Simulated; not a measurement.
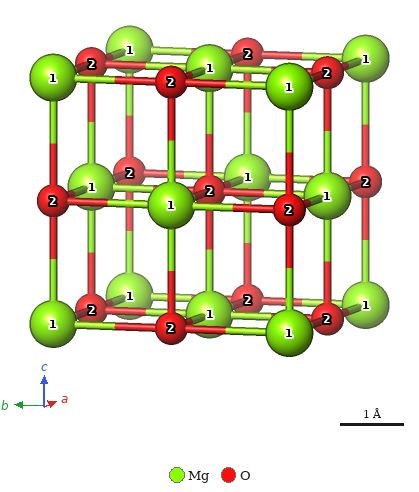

Figure 1. The input geometry (ball-and-stick view of the cell 4 times as large as that of the calculation, set on its symmetry axes, seen at an oblique angle; atoms are numbered from 1 in the order of the input). Near neighbours in the crystal (not all of them lie inside the picture): Mg has 6 O at 1.99 Å; O has 6 Mg at 1.99 Å.

# Single-point calculation, with input and output: MgO

- system: MgO (Fm-3m, 2 atoms in the cell)
- method: DFT, LDA, plane waves, PAW, no spin polarisation

The structure derives from an entry of the Crystallography Open Database. Figures and captions count atoms from 1; the log counts them from 0 in places.

Log:
```
Warning: crystal.symmetry: narrowed to the stabiliser of the k-point mesh — unitary ops 48 → 12; excluded 36 operations that carry a point of the 10×10×10 mesh (shift [0.5, 0.5, 0.5]) off the mesh (the run samples exactly the mesh kpoints.mp_grid names, as under crystal.symmetry.detect: false, and its converged state has the mesh's symmetry, not the crystal's; ε∞, the Born charges and the force constants of a linear response (`dielectric:` by the response, `phonons.method: dfpt`) are averaged over those of the crystal's operations that the state keeps within a tolerance, where `mesh_tensors`, `unaveraged_element` or `gamma_mean_max_change_ev_ang2` stands beside them; a row that `dielectric.field_direction` solves alone is averaged likewise, with nothing beside; a Γ-centred mesh of equal divisions is mapped onto itself by every operation and keeps the whole group, as does a half-shifted one under kpoints.further_shifts: images)
Engine: dft, x86_64-unknown-linux-gnu
Pseudopotentials: kind: paw
Pseudopotential: Mg, paw, valence charge 10, recommended cutoff 420 eV (normal), Mg.paw
Pseudopotential: O, paw, valence charge 6, recommended cutoff 420 eV (normal), O.paw
Functional definition: SPW92
  exchange = slater_x
  correlation = pw_c
Crystal: 2 atoms, lattice volume = 15.759 Å³
Basis set: ecut = 420 eV, 331 PW (Γ)
Bands: 12, of which v1, the nominal top of the filled ones, is band 8 counted from 1 (7 counted from 0)
Symmetry: 12 space group operations
k-points: 110 of 1000
Non-local potential: Mg, projectors of the file, l = 0: 3, l = 1: 2, l = 2: 1
Non-local potential: O, projectors of the file, l = 0: 2, l = 1: 2, l = 2: 1
PAW form: soft (Blöchl's): semilocal exchange-correlation on the pseudo side does not see the compensation charge
PAW frozen core: Mg, regenerated for the run's functional, and the local potential with it (the file was generated under x = pbe(κ = 0.804, μ = 0.2195149727645171), c = pbe(β = 0.06672455060314922))
PAW frozen core: O, regenerated for the run's functional, and the local potential with it (the file was generated under x = pbe(κ = 0.804, μ = 0.2195149727645171), c = pbe(β = 0.06672455060314922))
PAW one-centre angular grid: Mg, 110 points (default); XC on 64 Gauss nodes
PAW one-centre angular grid: O, 110 points (default); XC on 64 Gauss nodes
Initial density: superposition of atomic densities (neutral atoms: chi_scale 0, normalization atom), corrected by the library's trained network
Initial wavefunctions: pseudopotential atomic-orbital guess
Functional: x = slater, c = lda
SCF iter   1: F=—  HF=-2459.899114 eV  |F-HF|=—  |Δ(HF+E_count)|=         —  Δρ=2.05e-2  dr2=4.97e-2  ethr=1.77e-3  ⟨swp⟩=5.9  Hψ=7956  notcnv=0
preconditioner: auto → none  [insulator: Δε(μ)=6.535 eV  Ē_g=20.134 eV  σ=0.010 eV  W_gap=1.00  n_scr=8 (ndim 8)  ℏωp=26.5 eV  f_vac=0.000  D(μ)=0.00/eV (n_scr^D=0)  ε∞_Penn≈2.7]
SCF iter   2: F=—  HF=-2459.881738 eV  |F-HF|=—  |Δ(HF+E_count)|=   1.74e-2  S|Δr|=    0.00e0  Δρ=8.63e-3  dr2=5.20e-3  ethr=3.10e-4  ⟨swp⟩=2.5  Hψ=2973  notcnv=0
SCF iter   3: F=—  HF=-2459.879561 eV  |F-HF|=—  |Δ(HF+E_count)|=   2.18e-3  S|Δr|=    0.00e0  Δρ=2.08e-3  dr2=3.64e-4  ethr=3.25e-5  ⟨swp⟩=2.0  Hψ=2181  notcnv=0
SCF iter   4: F=—  HF=-2459.879366 eV  |F-HF|=—  |Δ(HF+E_count)|=   1.95e-4  S|Δr|=    0.00e0  Δρ=5.17e-4  dr2=1.70e-5  ethr=2.27e-6  ⟨swp⟩=2.4  Hψ=2201  notcnv=0
SCF iter   5: F=—  HF=-2459.879358 eV  |F-HF|=—  |Δ(HF+E_count)|=   7.50e-6  S|Δr|=    0.00e0  Δρ=4.47e-5  dr2=1.73e-7  ethr=1.06e-7  ⟨swp⟩=2.0  Hψ=1959  notcnv=0
SCF iter   6: F=-2459.879358 eV  HF=-2459.879358 eV  |F-HF|=7.91e-11  |Δ(HF+E_count)|=   9.04e-8  S|Δr|=    0.00e0  Δρ=2.14e-6  dr2=3.88e-10  ethr=6.25e-10  ⟨swp⟩=4.5  Hψ=4869  notcnv=0
SCF 1 converged in 6 iterations: F = -2459.879358 eV  dr2 = 3.88e-10
  greatest PAW one-centre occupation: 1.001 electrons in one spin orbital (limit 2), on the Mg atom at site 0 (counted from 0), in its partial waves of l = 1
```

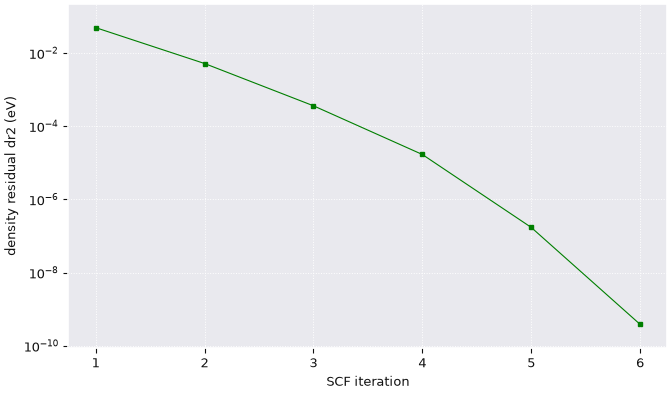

Figure 2. Convergence of the self-consistent field: density residual dr2 against the SCF iteration. The residual falls at every step.

```
SCF converged after 6 iterations
Stability not checked: this state was not tested for a lower state beside it, because cold or Methfessel-Paxton smearing, or corrected tetrahedra, fill the levels in a way that the test cannot read (fill_not_monotonic; see scf.lower_state_search)
Free energy (F): -2459.879358 eV
Harris-Foulkes:  -2459.879358 eV  (|F-HF|=7.91e-11)
Internal energy: -2459.879358 eV  (E = F + TS)
E sigma→0 (E₀):  -2459.879358 eV
Fermi energy:    13.404252 eV
Step filling:    the computed levels leave a gap of 6.6877 eV = 668.8 smearing widths at the electron count; against every level under it full and every level over it empty, smearing changes F+E_penalty+E_count by +0.00e0 meV and its σ→0 estimate by +0.00e0 meV
--- Per-component energies (eV) ---
  E_band       = -257.840942
  E_kinetic    = 260.194003
  E_local      = -1492.271067  (includes V_loc(G=0)·N_el)
  E_nonlocal   = 146.030686
  E_hartree    = 513.751184
  E_xc         = -105.486405
  E_vxc        = -136.194261  (∫ρ·V_xc dr)
  E_paw        = -417.733197  (= ΣΔE_a)
  E_vpaw       = -63.105372  (= ΣTr[D̂ρ^β])
  E_aug_tail   = 0.002560  (compensation charges beyond the density's cutoff)
  E_ewald      = -1364.614522
  E_core_change = 0.247401  (= ΣΔE_core)
  E_smearing   = -0.000000  (= −TS)
  E_closure    = 0.000000  (closes the sum)
  Σ components = -2459.879358   (vs F -2459.879358, Δ=0.00e0)
--- Forces (eV/Å), atoms counted from 1 ---
  atom   1  Mg    -0.00000000    -0.00000000    -0.00000000
  atom   2  O      0.00000000     0.00000000     0.00000000
  max |Σ_I F_I| component: 2.09e-29 eV/Å
--- Stress (GPa, compression-positive) ---
       29.996956       0.000283       0.000283
        0.000283      29.996956       0.000283
        0.000283       0.000283      29.996956
  P = ⅓ Tr σ = 29.9970 GPa (299.970 kbar)
--- Band table (eV; the first three rows and the last of 110) ---
  k-point 0: bands = ["-60.8987", "-28.2739", "-28.2698", "-28.2698", "-7.8615", "9.8893", "10.0533", "10.0533", "16.7410", "26.1141", "26.6221", "26.6221"]
  k-point 1: bands = ["-60.8960", "-28.2949", "-28.2749", "-28.2702", "-7.6626", "9.0756", "9.8596", "9.9656", "17.4728", "24.7663", "26.9868", "27.0642"]
  k-point 2: bands = ["-60.8903", "-28.3419", "-28.2806", "-28.2737", "-7.2099", "7.5704", "9.5729", "9.7359", "18.5695", "23.5725", "27.6389", "27.7376"]
  k-point 109: bands = ["-60.8768", "-28.4410", "-28.2968", "-28.2876", "-5.9458", "4.7560", "8.7646", "9.1400", "19.4512", "24.2618", "26.8929", "28.1987"]
```

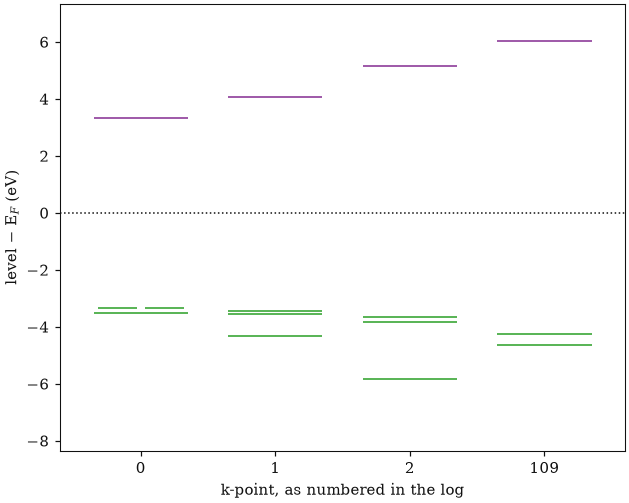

Figure 3. Kohn–Sham levels near the Fermi level (dotted) at the few k-points that the log prints; levels within 0.02 eV of each other stand side by side. Among these points the highest filled and lowest empty levels are 6.69 eV apart, which is the gap on the mesh.

This output came from the following input.

Input:
```yaml
crystal:
  lattice:
    - [0.0, 1.9898998428, 1.9898998428]
    - [1.9898998428, 0.0, 1.9898998428]
    - [1.9898998428, 1.9898998428, 0.0]
  atoms:
    - { symbol: Mg, position: [0.0, 0.0, 0.0] }
    - { symbol: O, position: [0.5, 0.5, 0.5] }
basis:
  ecutwfc: 420
kpoints:
  mp_grid: { grid: [10, 10, 10], shift: [0.5, 0.5, 0.5] }
hamiltonian:
  xc: lda
scf:
  occupations: { method: cold, width: 0.01 }
  algorithm: density_mixing
output:
  forces: true
  eigenvalues: true
  stress: true
```

Run as:
```bash
dft run input.yaml --threads 1 --pin off --max-ram 3072MiB --backend cpu --events-out ev --progress --plain --runs-dir out
```

Summary:

| quantity | value |
| --- | --- |
| outcome | converged |
| space group (tolerance 0.01 Å) | Fm-3m (225) |
| electrons treated | 16 |
| free energy | −2459.8794 eV |
| Fermi energy | 13.404 eV |
| gap on the k-point mesh | 6.69 eV |
| pressure | 30.00 GPa |
| largest force (length of the vector) | under 0.001 eV/Å |
| hardware | 1 thread of Intel Xeon (Sapphire Rapids), 32 GiB of memory available, shared host |
| wall time | 0.91 s |
| peak memory | 0.33 GiB |

Remarks:

Settings chosen away from the usual ones: scf.occupations.method set to cold (from fixed); scf.occupations.width set to 0.01; kpoints.mp_grid.shift set to [0.5, 0.5, 0.5]; scf.algorithm set to density_mixing. The program warns: the k-point mesh lowers the symmetry that the run can use. The cell is under a pressure of 30 GPa at this level, so it is not at its equilibrium volume.
